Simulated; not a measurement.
# Which band structure is which?

PdS₂ and PtS₂ in single layers of one structure, both from a PBE calculation by the program. They differ in one element alone, Pd and Pt, which stand in one column of the periodic table. Each panel has its zero at its own valence-band top.

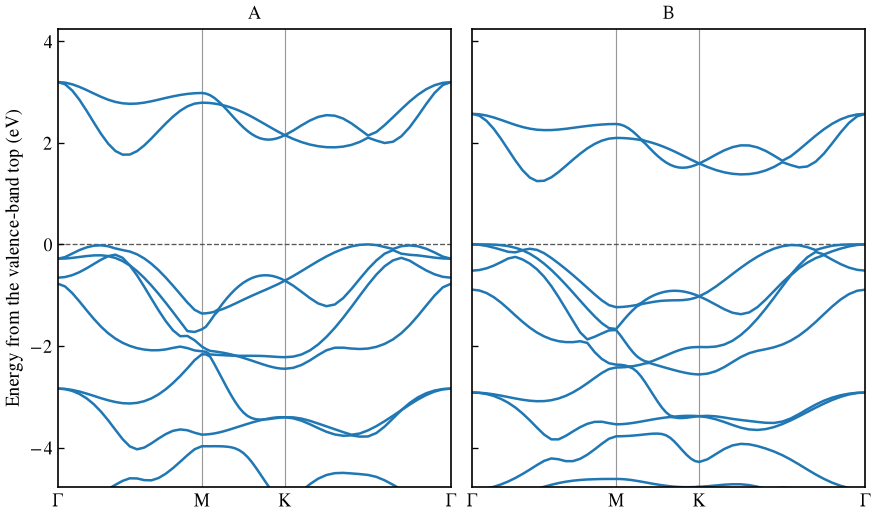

**Which panel shows which compound? The gap rises down the column in these runs.**

A is PtS₂ and B is PdS₂.

| compound | a (Å) | gap on the path (eV) | kind | valence top | conduction bottom |
| --- | --- | --- | --- | --- | --- |
| PdS₂ | 3.55 | 1.25 | indirect | Γ | between Γ and M (about 45 % of the way from Γ) |
| PtS₂ | 3.58 | 1.77 | indirect | between Γ and K (about 50 % of the way from Γ) | between Γ and M (about 45 % of the way from Γ) |

Both gaps are indirect on this path. Spin–orbit coupling is left out, which matters most for the heaviest of them.

What the underlying runs cost (SCF and bands, PBE, 3 atoms, k-mesh 9×9×1, cutoff 420 eV), on shared hosts:

| formula | hardware | wall time |
| --- | --- | --- |
| PdS2 | 4 threads of AMD EPYC 9R45 (Zen 5) | 0.86 s |
| PtS2 | 4 threads of Intel Xeon Platinum 8559C (Emerald Rapids) | 1.4 s |
